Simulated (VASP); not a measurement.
Single-point calculation, with input and output: Mo (part 1 of 4)

The run: single-point calculation of Mo (64 atoms in the cell). Method and program: Kohn-Sham DFT of a periodic cell, PBE, VASP PAW PBE potentials, recommended, no spin polarisation (VASP 6.6.1).

The structure derives from a Materials Project entry. It belongs to a series of runs on one base structure; here: grid = ENCUT=400 dk=0.45 cell=4x4x4 ISMEAR=1 SIGMA=0.1 LREAL=Auto EDIFF=1e-06.

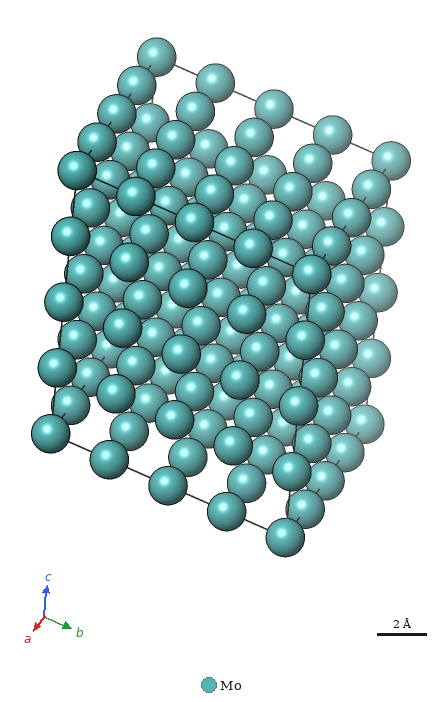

*The structure (spheres-only view of the cell of the calculation, seen at an oblique angle).*

## INCAR
```
ALGO = Fast
EDIFF = 1E-6
ENCUT = 400
GGA = PE
ISIF = 2
ISMEAR = 1
KPAR = 2
LASPH = True
LCHARG = False
LREAL = Auto
LWAVE = False
NBANDS = 512
NCORE = 1
NELM = 120
PREC = Accurate
SIGMA = 0.1
```

## KPOINTS
```
k-points
0
Gamma
  2 2 2
```

## POSCAR
```
Mo
1.0
   -6.3352358876      6.3352358876      6.3352358876
    6.3352358876     -6.3352358876      6.3352358876
    6.3352358876      6.3352358876     -6.3352358876
Mo
64
Direct
    0.0000000000      0.0000000000      0.0000000000
    0.0000000000      0.0000000000      0.2500000000
    0.0000000000      0.0000000000      0.5000000000
    0.0000000000      0.0000000000      0.7500000000
    0.0000000000      0.2500000000      0.0000000000
    0.0000000000      0.2500000000      0.2500000000
    0.0000000000      0.2500000000      0.5000000000
    0.0000000000      0.2500000000      0.7500000000
    0.0000000000      0.5000000000      0.0000000000
    0.0000000000      0.5000000000      0.2500000000
    0.0000000000      0.5000000000      0.5000000000
    0.0000000000      0.5000000000      0.7500000000
    0.0000000000      0.7500000000      0.0000000000
    0.0000000000      0.7500000000      0.2500000000
    0.0000000000      0.7500000000      0.5000000000
    0.0000000000      0.7500000000      0.7500000000
    0.2500000000      0.0000000000      0.0000000000
    0.2500000000      0.0000000000      0.2500000000
    0.2500000000      0.0000000000      0.5000000000
    0.2500000000      0.0000000000      0.7500000000
    0.2500000000      0.2500000000      0.0000000000
    0.2500000000      0.2500000000      0.2500000000
    0.2500000000      0.2500000000      0.5000000000
    0.2500000000      0.2500000000      0.7500000000
    0.2500000000      0.5000000000      0.0000000000
    0.2500000000      0.5000000000      0.2500000000
    0.2500000000      0.5000000000      0.5000000000
    0.2500000000      0.5000000000      0.7500000000
    0.2500000000      0.7500000000      0.0000000000
    0.2500000000      0.7500000000      0.2500000000
    0.2500000000      0.7500000000      0.5000000000
    0.2500000000      0.7500000000      0.7500000000
    0.5000000000      0.0000000000      0.0000000000
    0.5000000000      0.0000000000      0.2500000000
    0.5000000000      0.0000000000      0.5000000000
    0.5000000000      0.0000000000      0.7500000000
    0.5000000000      0.2500000000      0.0000000000
    0.5000000000      0.2500000000      0.2500000000
    0.5000000000      0.2500000000      0.5000000000
    0.5000000000      0.2500000000      0.7500000000
    0.5000000000      0.5000000000      0.0000000000
    0.5000000000      0.5000000000      0.2500000000
    0.5000000000      0.5000000000      0.5000000000
    0.5000000000      0.5000000000      0.7500000000
    0.5000000000      0.7500000000      0.0000000000
    0.5000000000      0.7500000000      0.2500000000
    0.5000000000      0.7500000000      0.5000000000
    0.5000000000      0.7500000000      0.7500000000
    0.7500000000      0.0000000000      0.0000000000
    0.7500000000      0.0000000000      0.2500000000
    0.7500000000      0.0000000000      0.5000000000
    0.7500000000      0.0000000000      0.7500000000
    0.7500000000      0.2500000000      0.0000000000
    0.7500000000      0.2500000000      0.2500000000
    0.7500000000      0.2500000000      0.5000000000
    0.7500000000      0.2500000000      0.7500000000
    0.7500000000      0.5000000000      0.0000000000
    0.7500000000      0.5000000000      0.2500000000
    0.7500000000      0.5000000000      0.5000000000
    0.7500000000      0.5000000000      0.7500000000
    0.7500000000      0.7500000000      0.0000000000
    0.7500000000      0.7500000000      0.2500000000
    0.7500000000      0.7500000000      0.5000000000
    0.7500000000      0.7500000000      0.7500000000
```

Run on 4 threads of Intel Xeon (Sapphire Rapids), 256 GiB of memory available, shared host.

Command:
```bash
cat potpaw_PBE.64/Mo_sv/POTCAR > POTCAR
mpirun -np 4 vasp_std > vasp.out
```

## OSZICAR
```
N       E                     dE             d eps       ncg     rms          rms(c)
DAV:   1     0.107454463849E+05    0.10745E+05   -0.48948E+05  3152   0.153E+03
DAV:   2    -0.155124063697E+03   -0.10901E+05   -0.10643E+05  3208   0.541E+02
DAV:   3    -0.716805846390E+03   -0.56168E+03   -0.53944E+03  4152   0.104E+02
DAV:   4    -0.741574659163E+03   -0.24769E+02   -0.24080E+02  3720   0.152E+01
DAV:   5    -0.742455236606E+03   -0.88058E+00   -0.86907E+00  3840   0.260E+00    0.113E+02
RMM:   6    -0.703081473930E+03    0.39374E+02   -0.81051E+01  3088   0.155E+01    0.338E+01
RMM:   7    -0.698159285814E+03    0.49222E+01   -0.43801E+01  3253   0.895E+00    0.105E+01
RMM:   8    -0.698330783491E+03   -0.17150E+00   -0.45194E+00  3596   0.302E+00    0.380E+00
RMM:   9    -0.698353065246E+03   -0.22282E-01   -0.14395E+00  3857   0.116E+00    0.360E-01
RMM:  10    -0.698377152720E+03   -0.24087E-01   -0.25237E-01  4165   0.429E-01    0.330E-01
RMM:  11    -0.698379665460E+03   -0.25127E-02   -0.41055E-02  4160   0.146E-01    0.268E-01
RMM:  12    -0.698379572340E+03    0.93120E-04   -0.11861E-02  3625   0.129E-01    0.882E-02
RMM:  13    -0.698380027614E+03   -0.45527E-03   -0.49224E-03  4203   0.415E-02    0.653E-02
RMM:  14    -0.698380114313E+03   -0.86700E-04   -0.10908E-03  3852   0.252E-02    0.641E-03
RMM:  15    -0.698380163734E+03   -0.49421E-04   -0.51838E-04  3765   0.957E-03    0.679E-03
RMM:  16    -0.698380174591E+03   -0.10857E-04   -0.14520E-04  3125   0.501E-03    0.315E-03
RMM:  17    -0.698380182412E+03   -0.78210E-05   -0.73970E-05  2540   0.217E-03    0.849E-04
RMM:  18    -0.698380184988E+03   -0.25762E-05   -0.24751E-05  1795   0.124E-03    0.563E-04
RMM:  19    -0.698380186254E+03   -0.12657E-05   -0.13513E-05  1537   0.905E-04    0.982E-04
RMM:  20    -0.698380186379E+03   -0.12483E-06   -0.50350E-06  1400   0.649E-04
   1 F= -.69838019E+03 E0= -.69838710E+03  d E =0.207353E-01
```

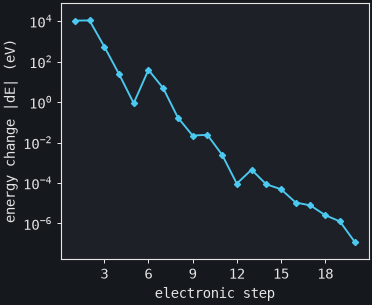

*Convergence of the self-consistent field: energy change |dE| against the electronic step.*

It takes 20 electronic steps. The density is held fixed in the first few steps, and dE rises again when its update begins.

## Parts of OUTCAR
```
EDIFF = 1E-6
   ENCUT = 400
   GGA = PE
   ISIF = 2
   ISMEAR = 1
   LASPH = True
   LREAL = Auto
   NELM = 120
   PREC = Accurate

 Found      3 irreducible k-points:

 Following reciprocal coordinates:
            Coordinates               Weight
  0.000000  0.000000  0.000000      1.000000
  0.500000  0.000000  0.000000      6.000000
  0.500000  0.500000  0.500000      1.000000
   k-points           NKPTS =      3   k-points in BZ     NKDIM =      3   number of bands    NBANDS=    512
   number of dos      NEDOS =    301   number of ions     NIONS =     64
   total plane-waves  NPLWV = 373248
   dimension x,y,z NGX =    72 NGY =   72 NGZ =   72
   dimension x,y,z NGXF=   144 NGYF=  144 NGZF=  144
   ions per type =              64
   NGX,Y,Z   is equivalent  to a cutoff of  10.91, 10.91, 10.91 a.u.
   NGXF,Y,Z  is equivalent  to a cutoff of  21.82, 21.82, 21.82 a.u.
 SYSTEM =  unknown system
   PREC   = accura    normal or accurate (medium, high low for compatibility)
   ISTART =      0    job   : 0-new  1-cont  2-samecut
   ICHARG =      2    charge: 1-file 2-atom 10-const
   ISPIN  =      1    spin polarized calculation?
   LNONCOLLINEAR =      F non collinear calculations
   LSORBIT =      F    spin-orbit coupling
   LASPH  =      T    aspherical Exc in radial PAW
   ENCUT  =  400.0 eV  29.40 Ry    5.42 a.u.  17.89 17.89 17.89*2*pi/ulx,y,z
   NELM   =    120;   NELMIN=  2; NELMDL= -5     # of ELM steps
   EDIFF  = 0.1E-05   stopping-criterion for ELM
   LREAL  =      T    real-space projection
   EDIFFG = 0.1E-04   stopping-criterion for IOM
   NSW    =      0    number of steps for IOM
   IBRION =     -1    ionic relax: 0-MD 1-quasi-New 2-CG
   NFREE  =      0    steps in history (QN), initial steepest desc. (CG)
   ISIF   =      2    stress and relaxation
   ISYM   =      2    0-nonsym 1-usesym 2-fastsym
   POTIM  = 0.5000    time-step for ionic-motion
   TEBEG  =    0.0;   TEEND  =   0.0 temperature during run
   PSTRESS=    0.0 pullay stress
   NELECT =     896.0000    total number of electrons
   NUPDOWN=      -1.0000    fix difference up-down
   EMIN   =  10.00;   EMAX   =-10.00  energy-range for DOS
   EFERMI =   0.00;   METHOD = LEGACY
   ISMEAR =     1;   SIGMA  =   0.10  broadening in eV -4-tet -1-fermi 0-gaus
   EFERMI_NEDOS =   21; number of points for ismear=-14 and -15
   IALGO  =     68    algorithm
   IMIX   =      4    mixing-type and parameters
     AMIX     =   0.40;   BMIX     =  1.00
     AMIX_MAG =   1.60;   BMIX_MAG =  1.00
  volume/ion in A,a.u.               =      15.89       107.24
  Fermi-wavevector in a.u.,A,eV,Ry     =   1.569380  2.965698 33.510508  2.462953
  Thomas-Fermi vector in A             =   2.671271
   LORBIT       =      0    0 simple, 1 ext, 2 COOP (PROOUT), +10 PAW based schemes
   GGA     = PE    functional components
   LHFCALC =     F    Hartree Fock is set to
   AEXX    =    0.0000 exact exchange contribution
   IVDW    =     0    specifies the selected vdW correction
   LEPSILON=     F    determine dielectric tensor
   LRPA    =     F    only Hartree local field effects (RPA)
 non-spin polarized calculation
 RMM-DIIS sequential band-by-band and
 Methfessel and Paxton  Order N= 1 SIGMA  =   0.10
  energy-cutoff  :      400.00
  volume of cell :     1017.06
 maximum number of plane-waves:     18540
 NGX is ok and might be reduce to    72
   NGX = 35   NGY = 35   NGZ = 35

 number of electron     896.0000333 magnetization

 Free energy of the ion-electron system (eV)
  ---------------------------------------------------
  ext. energy  EPLUGINS =         0.00000000
  ---------------------------------------------------
  free energy    TOTEN  =      -698.38018638 eV

  energy without entropy =     -698.40092163  energy(sigma->0) =     -698.38709813

 E-fermi :  12.1954     XC(G=0): -13.2998     alpha+bet :-19.6609

 val. band max:       12.0751020636   @ k =   0.5000   0.0000   0.0000
 cond. band min:      12.2010279489   @ k =   0.5000   0.0000   0.0000
 fundamental gap:      0.1259258853
 Fermi energy:        12.1954472084

 k-point     1 :       0.0000    0.0000    0.0000
  band No.  band energies     occupation
      1     -48.9592      2.00000
      2     -48.8367      2.00000
      3     -48.8367      2.00000
      4     -48.8367      2.00000
      5     -48.8367      2.00000
      6     -48.8367      2.00000
      7     -48.8367      2.00000
      8     -48.8367      2.00000
      9     -48.8367      2.00000
     10     -48.8367      2.00000
     11     -48.8367      2.00000
     12     -48.8367      2.00000
     13     -48.8367      2.00000
     14     -48.7318      2.00000
     15     -48.7318      2.00000
     16     -48.7318      2.00000
     17     -48.7318      2.00000
     18     -48.7318      2.00000
     19     -48.7318      2.00000
     20     -48.7119      2.00000
     21     -48.7119      2.00000
     22     -48.7119      2.00000
     23     -48.7119      2.00000
     24     -48.7119      2.00000
     25     -48.7119      2.00000
     26     -48.7119      2.00000
     27     -48.7119      2.00000
     28     -48.7119      2.00000
     29     -48.7119      2.00000
     30     -48.7119      2.00000
     31     -48.7119      2.00000
     32     -48.7119      2.00000
     33     -48.7119      2.00000
     34     -48.7119      2.00000
     35     -48.7119      2.00000
     36     -48.7119      2.00000
     37     -48.7119      2.00000
     38     -48.7119      2.00000
     39     -48.7119      2.00000
     40     -48.7119      2.00000
     41     -48.7119      2.00000
     42     -48.7119      2.00000
     43     -48.7119      2.00000
     44     -48.7115      2.00000
     45     -48.7115      2.00000
     46     -48.7115      2.00000
     47     -48.7115      2.00000
     48     -48.7115      2.00000
     49     -48.7115      2.00000
     50     -48.6925      2.00000
     51     -48.6925      2.00000
     52     -48.6250      2.00000
     53     -48.6250      2.00000
     54     -48.6250      2.00000
     55     -48.6250      2.00000
     56     -48.6250      2.00000
     57     -48.6250      2.00000
     58     -48.6250      2.00000
     59     -48.6250      2.00000
     60     -48.6250      2.00000
     61     -48.6250      2.00000
     62     -48.6250      2.00000
     63     -48.6250      2.00000
     64     -48.5372      2.00000
     65     -23.5928      2.00000
     66     -23.5928      2.00000
     67     -23.5928      2.00000
     68     -23.5928      2.00000
     69     -23.5928      2.00000
     70     -23.5928      2.00000
     71     -23.3907      2.00000
     72     -23.3907      2.00000
     73     -23.3907      2.00000
     74     -23.3907      2.00000
     75     -23.3907      2.00000
     76     -23.3907      2.00000
     77     -23.3907      2.00000
     78     -23.3907      2.00000
     79     -23.3907      2.00000
     80     -23.3907      2.00000
     81     -23.3907      2.00000
     82     -23.3907      2.00000
     83     -23.3522      2.00000
     84     -23.3522      2.00000
     85     -23.3522      2.00000
     86     -23.3522      2.00000
     87     -23.3522      2.00000
     88     -23.3522      2.00000
     89     -23.3522      2.00000
     90     -23.3522      2.00000
     91     -23.3522      2.00000
     92     -23.3522      2.00000
     93     -23.3522      2.00000
     94     -23.3522      2.00000
     95     -23.3522      2.00000
     96     -23.3522      2.00000
     97     -23.3522      2.00000
     98     -23.3522      2.00000
     99     -23.3522      2.00000
    100     -23.3522      2.00000
    101     -23.3522      2.00000
    102     -23.3522      2.00000
    103     -23.3522      2.00000
    104     -23.3522      2.00000
    105     -23.3522      2.00000
    106     -23.3522      2.00000
    107     -23.1811      2.00000
    108     -23.1811      2.00000
    109     -23.1811      2.00000
    110     -22.9761      2.00000
    111     -22.9761      2.00000
    112     -22.9761      2.00000
    113     -22.9761      2.00000
    114     -22.9761      2.00000
    115     -22.9761      2.00000
    116     -22.9504      2.00000
    117     -22.9504      2.00000
    118     -22.9504      2.00000
    119     -22.9504      2.00000
    120     -22.9504      2.00000
    121     -22.9504      2.00000
    122     -22.9504      2.00000
    123     -22.9504      2.00000
    124     -22.9504      2.00000
    125     -22.9504      2.00000
    126     -22.9504      2.00000
    127     -22.9504      2.00000
    128     -22.9404      2.00000
    129     -22.9404      2.00000
    130     -22.9404      2.00000
    131     -22.9404      2.00000
    132     -22.9404      2.00000
    133     -22.9404      2.00000
    134     -22.9404      2.00000
    135     -22.9404      2.00000
    136     -22.9404      2.00000
    137     -22.9404      2.00000
    138     -22.9404      2.00000
    139     -22.9404      2.00000
    140     -22.9358      2.00000
    141     -22.9358      2.00000
    142     -22.9358      2.00000
    143     -22.9358      2.00000
    144     -22.9358      2.00000
    145     -22.9358      2.00000
    146     -22.8266      2.00000
    147     -22.8266      2.00000
    148     -22.8266      2.00000
    149     -22.8266      2.00000
    150     -22.8266      2.00000
    151     -22.8266      2.00000
    152     -22.8266      2.00000
    153     -22.8266      2.00000
    154     -22.8266      2.00000
    155     -22.8266      2.00000
    156     -22.8266      2.00000
    157     -22.8266      2.00000
    158     -22.8266      2.00000
    159     -22.8266      2.00000
    160     -22.8266      2.00000
    161     -22.8266      2.00000
    162     -22.8266      2.00000
    163     -22.8266      2.00000
    164     -22.8266      2.00000
    165     -22.8266      2.00000
    166     -22.8266      2.00000
    167     -22.8266      2.00000
    168     -22.8266      2.00000
    169     -22.8266      2.00000
    170     -22.7414      2.00000
    171     -22.7414      2.00000
    172     -22.7414      2.00000
    173     -22.7414      2.00000
    174     -22.7414      2.00000
    175     -22.7414      2.00000
    176     -22.7414      2.00000
    177     -22.7414      2.00000
    178     -22.7414      2.00000
    179     -22.7414      2.00000
    180     -22.7414      2.00000
    181     -22.7414      2.00000
    182     -22.7151      2.00000
    183     -22.7151      2.00000
    184     -22.7151      2.00000
    185     -22.7151      2.00000
    186     -22.7151      2.00000
    187     -22.7151      2.00000
    188     -22.7151      2.00000
    189     -22.7151      2.00000
    190     -22.7151      2.00000
    191     -22.7151      2.00000
    192     -22.7151      2.00000
    193     -22.7151      2.00000
    194     -22.6886      2.00000
    195     -22.6886      2.00000
    196     -22.6886      2.00000
    197     -22.6886      2.00000
    198     -22.6886      2.00000
    199     -22.6886      2.00000
    200     -22.4807      2.00000
    201     -22.4807      2.00000
    202     -22.4807      2.00000
    203     -22.4807      2.00000
    204     -22.4807      2.00000
    205     -22.4807      2.00000
    206     -22.4807      2.00000
    207     -22.4807      2.00000
    208     -22.4807      2.00000
    209     -22.4807      2.00000
    210     -22.4807      2.00000
    211     -22.4807      2.00000
    212     -22.4054      2.00000
    213     -22.4054      2.00000
    214     -22.4054      2.00000
    215     -22.4054      2.00000
    216     -22.4054      2.00000
    217     -22.4054      2.00000
    218     -22.4054      2.00000
    219     -22.4054      2.00000
    220     -22.4054      2.00000
    221     -22.4054      2.00000
    222     -22.4054      2.00000
    223     -22.4054      2.00000
    224     -22.4054      2.00000
    225     -22.4054      2.00000
    226     -22.4054      2.00000
    227     -22.4054      2.00000
    228     -22.4054      2.00000
    229     -22.4054      2.00000
    230     -22.4054      2.00000
```
